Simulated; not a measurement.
**Cu3Sn: single-point calculation**

- system: Cu3Sn (Fm-3m, 4 atoms in the cell)
- method: DFT PBEsol, scalar-relativistic, plane waves, PAW, no spin polarisation

The structure derives from a Materials Project entry.

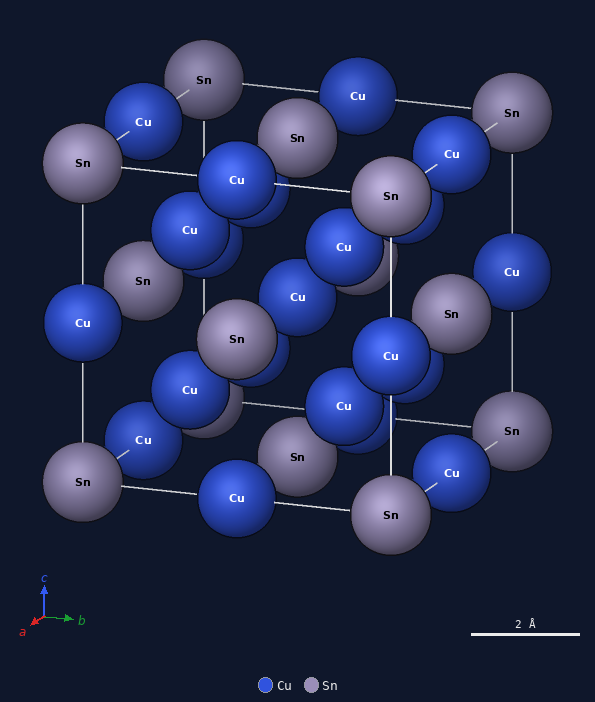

The structure as given in the input (spheres-only view of the cell 4 times as large as that of the calculation, set on its symmetry axes, seen slightly off an axis). An atom can appear more than once, as a periodic image.

**Input**
```yaml
crystal:
  lattice:
    - [0.0, 3.083025, 3.083025]
    - [3.083025, 0.0, 3.083025]
    - [3.083025, 3.083025, 0.0]
  atoms:
    - { symbol: Cu, position: [0.5, 0.5, 0.5] }
    - { symbol: Cu, position: [0.75, 0.75, 0.75] }
    - { symbol: Cu, position: [0.25, 0.25, 0.25] }
    - { symbol: Sn, position: [0.0, 0.0, 0.0] }
basis:
  ecutwfc: 420
kpoints:
  mp_grid: { grid: [6, 6, 6] }
hamiltonian:
  xc: pbesol
scf:
  occupations: { method: gaussian, width: 0.1 }
output:
  forces: true
  stress: true
  eigenvalues: true
```

Hardware: 2 threads of Intel Xeon (Granite Rapids), 32 GiB of memory available, shared host.

Launched with:
```bash
dft run input.yaml --threads 2 --pin off --max-ram 5120MiB --backend cpu --events-out ev --progress --plain --runs-dir out
```

**The program's output**
```
Engine: dft, x86_64-unknown-linux-gnu
Pseudopotentials: kind: paw
Pseudopotential: Cu, paw, valence charge 19, recommended cutoff 420 eV (normal), Cu.paw
Pseudopotential: Sn, paw, valence charge 14, recommended cutoff 420 eV (normal), Sn.paw
Functional definition: PBEsol
  exchange = pbesol_x
  correlation = pbesol_c
Crystal: 4 atoms, lattice volume = 58.609 Å³
Basis set: ecut = 420 eV, 1139 PW (Γ), exchange–correlation on 60×60×60 points (8 copies of the dense FFT grid, shifted against one another)
Bands: 43, of which v1, the nominal top of the filled ones, is band 36 counted from 1 (35 counted from 0)
Symmetry: 48 space group operations
Space group: Fm-3m (ITA 225), of the structure as read, at distance tolerance 3.9e-5 Å
k-points: 16 of 216
Non-local potential: Cu, projectors of the file, l = 0: 3, l = 1: 2, l = 2: 3, l = 3: 1
Non-local potential: Sn, projectors of the file, l = 0: 2, l = 1: 2, l = 2: 2, l = 3: 2
PAW form: soft (Blöchl's): semilocal exchange-correlation on the pseudo side does not see the compensation charge
PAW frozen core: Cu, regenerated for the run's functional, and the local potential with it (the file was generated under x = pbe(κ = 0.804, μ = 0.2195149727645171), c = pbe(β = 0.06672455060314922))
PAW frozen core: Sn, regenerated for the run's functional, and the local potential with it (the file was generated under x = pbe(κ = 0.804, μ = 0.2195149727645171), c = pbe(β = 0.06672455060314922))
PAW one-centre angular grid: Cu, 590 points (default); XC on 64 Gauss nodes
PAW one-centre angular grid: Sn, 590 points (default); XC on 64 Gauss nodes
Initial density: superposition of atomic densities (neutral atoms: chi_scale 0, normalization atom), corrected by the library's trained network
Initial wavefunctions: pseudopotential atomic-orbital guess
Functional: x = pbesol(κ = 0.804, μ = 0.12345679012345678), c = pbesol(β = 0.046)
SCF iter   1: F=—  HF=-25715.838692 eV  |F-HF|=—  |Δ(HF+E_count)|=         —  Δρ=1.53e-2  dr2=7.46e-2  ethr=1.77e-3  ⟨swp⟩=6.3  Hψ=2535  notcnv=0  defer=3
preconditioner: auto → none  [insulator: Δε(μ)=0.345 eV  Ē_g=12.770 eV  σ=0.100 eV  W_gap=0.77  n_scr=14 (ndim 8)  ℏωp=33.3 eV  f_vac=0.000  D(μ)=2.13/eV (n_scr^D=14)  ε∞_Penn≈7.8]
SCF iter   2: F=—  HF=-25715.822511 eV  |F-HF|=—  |Δ(HF+E_count)|=   1.62e-2  Δρ=1.68e-3  dr2=1.04e-3  ethr=1.05e-4  ⟨swp⟩=2.0  Hψ=1158  notcnv=0  defer=36
SCF iter   3: F=—  HF=-25715.821828 eV  |F-HF|=—  |Δ(HF+E_count)|=   6.83e-4  Δρ=9.96e-4  dr2=3.17e-4  ethr=1.47e-6  ⟨swp⟩=2.0  Hψ=1095  notcnv=0  defer=20
automatic band count: iteration 3 solves 42 bands in place of 43: the levels show a gap, and the empty bands left out lie too high to hold charge; the band table lists the bands solved (type scf.n_extra_bands for more)
SCF iter   4: F=—  HF=-25715.821823 eV  |F-HF|=—  |Δ(HF+E_count)|=   5.55e-6  Δρ=1.96e-4  dr2=1.16e-5  ethr=4.47e-7  ⟨swp⟩=1.9  Hψ=774  notcnv=0  defer=20
SCF iter   5: F=—  HF=-25715.821830 eV  |F-HF|=—  |Δ(HF+E_count)|=   7.03e-6  Δρ=3.96e-5  dr2=5.08e-7  ethr=1.63e-8  ⟨swp⟩=2.1  Hψ=944  notcnv=0  defer=20
SCF iter   6: F=-25715.821830 eV  HF=-25715.821830 eV  |F-HF|=8.67e-9  |Δ(HF+E_count)|=   9.04e-8  Δρ=3.64e-6  dr2=5.62e-9  ethr=1.41e-10  ⟨swp⟩=7.8  Hψ=3130  notcnv=0
SCF 1 converged in 6 iterations: F = -25715.821830 eV  dr2 = 5.62e-9
  greatest PAW one-centre occupation: 1.000 electrons in one spin orbital (limit 2), on the Cu atom at site 0 (counted from 0), in its partial waves of l = 0
SCF converged after 6 iterations
Free energy (F): -25715.821830 eV
Harris-Foulkes:  -25715.821830 eV  (|F-HF|=8.67e-9)
Internal energy: -25715.811093 eV  (E = F + TS)
E sigma→0 (E₀):  -25715.816461 eV
Entropy (-TS):   -0.010737 eV (-2.684 meV/atom)
Fermi energy:    15.409784 eV
--- Per-component energies (eV) ---
  E_band       = -1184.763263
  E_kinetic    = 1088.515131
  E_local      = -13876.238161  (includes V_loc(G=0)·N_el)
  E_nonlocal   = 1157.432332
  E_hartree    = 6307.767326
  E_xc         = -644.035658
  E_vxc        = -440.405308  (∫ρ·V_xc dr)
  E_paw        = -8958.894549  (= ΣΔE_a)
  E_vpaw       = -1729.599394  (= ΣTr[D̂ρ^β])
  E_aug_tail   = 0.000691  (compensation charges beyond the density's cutoff)
  E_ewald      = -10791.261650
  E_core_change = 0.903446  (= ΣΔE_core)
  E_smearing   = -0.010737  (= −TS)
  E_closure    = -0.000000  (closes the sum)
  Σ components = -25715.821830   (vs F -25715.821830, Δ=0.00e0)
--- Forces (eV/Å), atoms counted from 1 ---
  atom   1  Cu     0.00000000     0.00000000     0.00000000
  atom   2  Cu    -0.00000000    -0.00000000     0.00000000
  atom   3  Cu     0.00000000    -0.00000000     0.00000000
  atom   4  Sn    -0.00000000     0.00000000    -0.00000000
  max |Σ_I F_I| component: 2.08e-17 eV/Å
--- Stress (GPa, compression-positive) ---
       -6.205986       0.000000       0.000000
        0.000000      -6.205986       0.000000
       -0.000000       0.000000      -6.205986
  P = ⅓ Tr σ = -6.2060 GPa (-62.060 kbar)
--- Band table (eV; the first three rows and the last of 16) ---
  k-point 0: bands = ["-97.2403", "-97.2395", "-96.8080", "-54.7739", "-54.7739", "-54.7739", "-54.7697", "-54.7697", "-54.7697", "-54.3437", "-54.3437", "-54.3437", "-6.0094", "-6.0094", "-6.0094", "-5.9612", "-5.9612", "4.2907", "11.0369", "11.0369", "11.0369", "11.3536", "11.3536", "12.0466", "12.0466", "12.0466", "12.8159", "12.8159", "12.8159", "12.8514", "12.8514", "13.0759", "13.0759", "16.9251", "17.8058", "17.8058", "17.8058", "18.9495", "18.9495", "18.9495", "19.5353", "20.6602"]
  k-point 1: bands = ["-97.2402", "-97.2396", "-96.8081", "-54.7738", "-54.7736", "-54.7736", "-54.7700", "-54.7700", "-54.7698", "-54.3437", "-54.3436", "-54.3436", "-6.0094", "-6.0072", "-6.0072", "-5.9605", "-5.9605", "4.6156", "10.7153", "11.0236", "11.0236", "11.4815", "11.4815", "12.0112", "12.0112", "12.0268", "12.5125", "12.6275", "12.6275", "12.9543", "12.9543", "13.0573", "13.0573", "15.2398", "17.2535", "17.2535", "17.3133", "19.2384", "19.2384", "19.5052", "20.0624", "20.8161"]
  k-point 2: bands = ["-97.2401", "-97.2398", "-96.8081", "-54.7730", "-54.7729", "-54.7729", "-54.7708", "-54.7708", "-54.7705", "-54.3438", "-54.3436", "-54.3436", "-6.0094", "-6.0033", "-6.0033", "-5.9587", "-5.9587", "5.5310", "9.5094", "11.0583", "11.0583", "11.6855", "11.6855", "11.7473", "11.9577", "11.9577", "12.2975", "12.3866", "12.3866", "12.9561", "12.9561", "13.0634", "13.0634", "13.7456", "16.8733", "16.8733", "16.9566", "18.3634", "18.3634", "19.2413", "21.9992", "22.7674"]
  k-point 15: bands = ["-97.2400", "-97.2398", "-96.8081", "-54.7752", "-54.7745", "-54.7735", "-54.7704", "-54.7688", "-54.7686", "-54.3439", "-54.3436", "-54.3434", "-6.0137", "-5.9990", "-5.9916", "-5.9665", "-5.9531", "7.1542", "9.3063", "10.3578", "10.6197", "11.6304", "11.7603", "11.8817", "11.9742", "12.0149", "12.1260", "12.4215", "12.4506", "12.9148", "12.9707", "13.0504", "13.1013", "13.1926", "13.1966", "13.2174", "17.7076", "18.3978", "21.3545", "21.9453", "25.2896", "26.1768"]
```

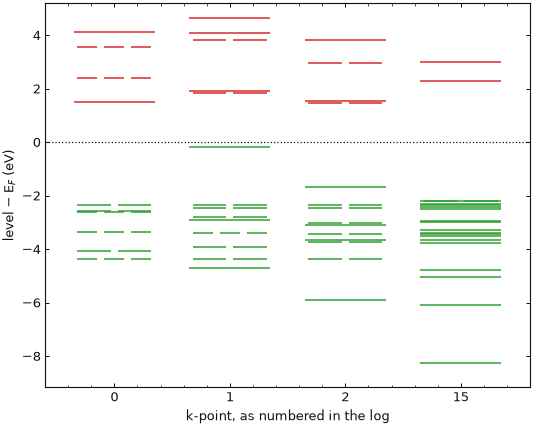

Kohn–Sham levels near the Fermi level (dotted) at the few k-points that the log prints; levels within 0.02 eV of each other stand side by side. The system is metallic on the full mesh.

**Key numbers**

```csv
quantity,value
outcome,converged
space group (tolerance 0.01 Å),Fm-3m (225)
electrons treated,71
free energy,−25715.8218 eV
Fermi energy,15.410 eV
gap on the k-point mesh,none (metallic)
pressure,−6.21 GPa
largest force (length of the vector),under 0.001 eV/Å
wall time,0.68 s (CPU time 1.2 s)
peak memory,0.4 GiB
```

**Remarks**

The cell is under a tension of 6.2 GPa at this level, so it is not at its equilibrium volume.
